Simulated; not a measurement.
## Energy of GaP along an even scaling of the cell

System: GaP (P2₁, 4 atoms in the cell).
Method: DFT PBEsol, scalar-relativistic, plane waves, PAW, PAW set soft_1, no spin polarisation.

The 7 runs differ only in the geometry, by an even scaling of the cell at fixed fractional positions. The structure derives from a Materials Project entry.

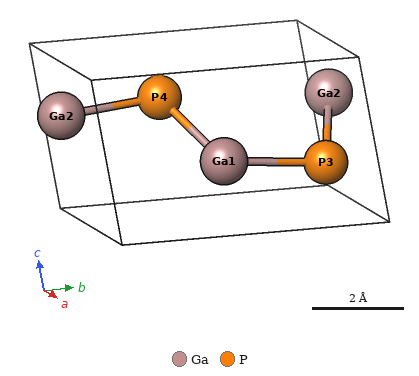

Figure 1. The structure of run 4 (ball-and-stick view of the cell of the calculation, set on other vectors, seen slightly off an axis; atoms are numbered from 1 in the order of the input).

### Input of run 4
```yaml
crystal:
  lattice:
    - [3.8331308375, 0.0, 0.0]
    - [-1.9165654187, 3.3195886813, 0.0]
    - [0.0, 0.0, 6.3187970033]
  atoms:
    - { symbol: Ga, position: [0.6360650501, 0.3333333333, 0.5000605431] }
    - { symbol: Ga, position: [0.3639349499, 0.6666666667, 6.05431e-05] }
    - { symbol: P, position: [0.6945155635, 0.3333333333, 0.8739394569] }
    - { symbol: P, position: [0.3054844365, 0.6666666667, 0.3739394569] }
basis:
  ecutwfc: 420
kpoints:
  mp_grid: { grid: [9, 9, 4] }
hamiltonian:
  xc: pbesol
  pseudopotentials: { kind: paw, paw: { folder: soft_1 } }
scf:
  occupations: { method: gaussian, width: 0.05 }
output:
  forces: true
  stress: true
  eigenvalues: true
```

Command:
```bash
dft run input.yaml --threads 1 --pin off --max-ram 2048MiB --backend cpu --events-out ev --progress --plain --runs-dir out
```

Lattice vectors (Å) and fractional positions of run 4:
```
   3.833131    0.000000    0.000000
  -1.916565    3.319589    0.000000
   0.000000    0.000000    6.318797
Ga  0.636065  0.333333  0.500061
Ga  0.363935  0.666667  0.000061
P   0.694516  0.333333  0.873939
P   0.305484  0.666667  0.373939
```

Run 3 differs from it as follows:
```diff
-    - [3.8331308375, 0.0, 0.0]
-    - [-1.9165654187, 3.3195886813, 0.0]
-    - [0.0, 0.0, 6.3187970033]
+    - [3.8013158515, 0.0, 0.0]
+    - [-1.9006579257, 3.2920360953, 0.0]
+    - [0.0, 0.0, 6.2663509882]
```

### Results, with one run withheld

| run | volume per atom (Å³) | free energy per atom, from the lowest run given (meV) | pressure (GPa) | gap on the mesh (eV) |
| --- | --- | --- | --- | --- |
| 1 | 18.631 | 30.79 | 7.39 | 1.23 |
| 2 | 19.110 | 12.96 | 4.58 | 1.27 |
| 3 | 19.604 | ? | ? | ? |
| 4 | 20.101 | 0.00 | −0.17 | 1.28 |
| 5 | 20.605 | 3.72 | −2.14 | 1.21 |
| 6 | 21.125 | 13.60 | −3.91 | 1.15 |
| 7 | 21.646 | 28.86 | −5.44 | 1.09 |

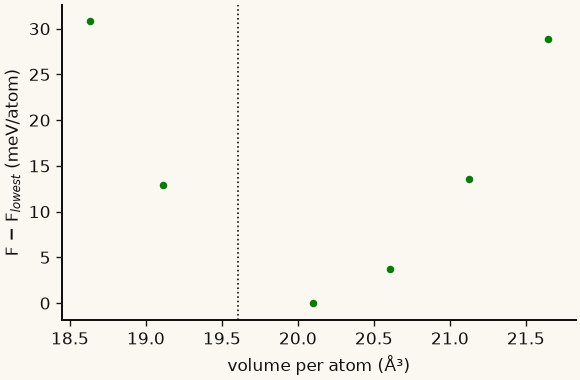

Figure 2. Free energy per atom of the runs given; the dotted line marks run 3.

What should run 3 give?

A cubic polynomial in V^(−2/3) (the Birch–Murnaghan form), fitted to the 6 runs given, misses them by under 0.01 meV per atom. With x = V^(−2/3) − 0.13502 Å⁻², it reads F = 0.097455 − 565.3 x + 6.4931e+05 x² + 1.2465e+06 x³ (meV per atom). At run 3 it gives 2.82 meV per atom, and the run itself gives 2.83. The slope of the fit gives a pressure −dF/dV of 2.05 GPa there, and the run prints 2.05 GPa. The fit has its minimum at 20.059 Å³ per atom, where V d²F/dV² gives 84.8 GPa. Cell shape and fractional positions are held, so this is the stiffness under even scaling; the relaxed bulk modulus wasn't computed. The gap on the mesh lies between 1.09 eV (run 7) and 1.30 eV (run 3); run 3 has 1.30 eV. These are gaps of this functional on this mesh, which can miss the band edges; they aren't the measured gap.

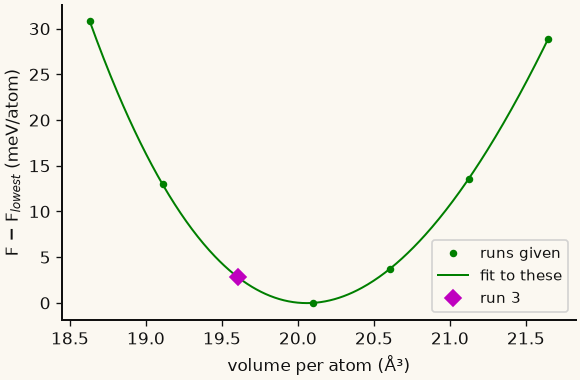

Figure 3. The fit and the withheld run.

### Output, shortened to warnings, some set-up lines, iterations and results (run 3)
```
Warning: [file] the record states the generating functional pbe (its physics header spells it `PBE`), which answers neither for hamiltonian.xc's functional nor for the pbesol family's — results may be inconsistent (PPs are generated against a specific XC)
Warning: [file] the record states the generating functional pbe (its physics header spells it `PBE`), which answers neither for hamiltonian.xc's functional nor for the pbesol family's — results may be inconsistent (PPs are generated against a specific XC)
Basis set: ecut = 420 eV, 1521 PW (Γ), exchange–correlation on 54×54×90 points (8 copies of the dense FFT grid, shifted against one another)
Symmetry: 2 space group operations
k-points: 123 of 324 (time reversal used)
Initial density: superposition of atomic densities (chi_scale 0.1, normalization cell, long waves kept (reshape's long-wave potential 0.00 eV rms))
[...]
SCF iter   1: F=—  HF=-8968.382001 eV  |F-HF|=—  |Δ(HF+E_count)|=         —  Δρ=4.58e-2  dr2=1.29e0  ethr=3.10e-3  ⟨swp⟩=7.0  Hψ=14511  notcnv=0
SCF iter   2: F=—  HF=-8968.128888 eV  |F-HF|=—  |Δ(HF+E_count)|=   2.53e-1  Δρ=2.64e-2  dr2=3.86e-1  ethr=3.10e-3  ⟨swp⟩=2.0  Hψ=4182  notcnv=0
SCF iter   3: F=—  HF=-8968.069078 eV  |F-HF|=—  |Δ(HF+E_count)|=   5.98e-2  Δρ=5.49e-3  dr2=2.22e-2  ethr=1.07e-3  ⟨swp⟩=2.0  Hψ=5069  notcnv=0
SCF iter   4: F=—  HF=-8968.049176 eV  |F-HF|=—  |Δ(HF+E_count)|=   1.99e-2  Δρ=2.02e-3  dr2=5.13e-3  ethr=6.17e-5  ⟨swp⟩=2.0  Hψ=5417  notcnv=0
SCF iter   5: F=—  HF=-8968.049405 eV  |F-HF|=—  |Δ(HF+E_count)|=   2.29e-4  Δρ=8.84e-4  dr2=6.92e-4  ethr=1.42e-5  ⟨swp⟩=2.1  Hψ=4969  notcnv=0
SCF iter   6: F=—  HF=-8968.050021 eV  |F-HF|=—  |Δ(HF+E_count)|=   6.16e-4  Δρ=1.12e-4  dr2=1.35e-5  ethr=1.92e-6  ⟨swp⟩=3.0  Hψ=4897  notcnv=0
SCF iter   7: F=—  HF=-8968.050044 eV  |F-HF|=—  |Δ(HF+E_count)|=   2.30e-5  Δρ=3.37e-5  dr2=7.47e-7  ethr=3.74e-8  ⟨swp⟩=2.7  Hψ=5030  notcnv=0
SCF iter   8: F=-8968.050046 eV  HF=-8968.050046 eV  |F-HF|=3.75e-8  |Δ(HF+E_count)|=   1.63e-6  Δρ=5.63e-6  dr2=2.59e-8  ethr=2.78e-10  ⟨swp⟩=8.0  Hψ=13751  notcnv=0
SCF 1 converged in 8 iterations: F = -8968.050046 eV  dr2 = 2.59e-8
SCF converged after 8 iterations
Free energy (F): -8968.050046 eV
Harris-Foulkes:  -8968.050046 eV  (|F-HF|=3.75e-8)
Internal energy: -8968.050046 eV  (E = F + TS)
E sigma→0 (E₀):  -8968.050046 eV
Fermi energy:    8.207277 eV
--- Per-component energies (eV) ---
  E_band       = -109.237695
  E_kinetic    = 363.218586
  E_local      = -3313.375479  (includes V_loc(G=0)·N_el)
  E_nonlocal   = -118.115204
  E_hartree    = 2013.002018
  E_xc         = -271.121824
  E_vxc        = -235.742587  (∫ρ·V_xc dr)
  E_paw        = -4991.478763  (= ΣΔE_a)
  E_vpaw       = -831.226754  (= ΣTr[D̂ρ^β])
  E_aug_tail   = -0.000386  (compensation charges beyond the density's cutoff)
  E_ewald      = -2651.997144
  E_core_change = 1.818150  (= ΣΔE_core)
  E_smearing   = -0.000000  (= −TS)
  E_closure    = -0.000000  (closes the sum)
  Σ components = -8968.050046   (vs F -8968.050046, Δ=0.00e0)
--- Forces (eV/Å), atoms counted from 1 ---
  atom   1  Ga     0.16897950    -0.01150809     0.06806182
  atom   2  Ga    -0.16897950     0.01150809     0.06806182
  atom   3  P     -0.05703259    -0.00061613    -0.06806990
  atom   4  P      0.05703259     0.00061613    -0.06806990
  max |Σ_I F_I| component: 1.61e-5 eV/Å
--- Stress (GPa, compression-positive) ---
        2.114218       0.231189       0.000000
        0.231189       2.311089       0.000000
        0.000000       0.000000       1.724124
  P = ⅓ Tr σ = 2.0498 GPa (20.498 kbar)
```

Warnings of the run: the PAW datasets were made with another functional.

Timing: 7 timed runs behind this (PBEsol single point; inputs of 4 atoms) needed 38 to 41 s of wall time each (median 40 s), on one thread of Arm Neoverse N1. The hosts were shared with other jobs. The program was a development build.
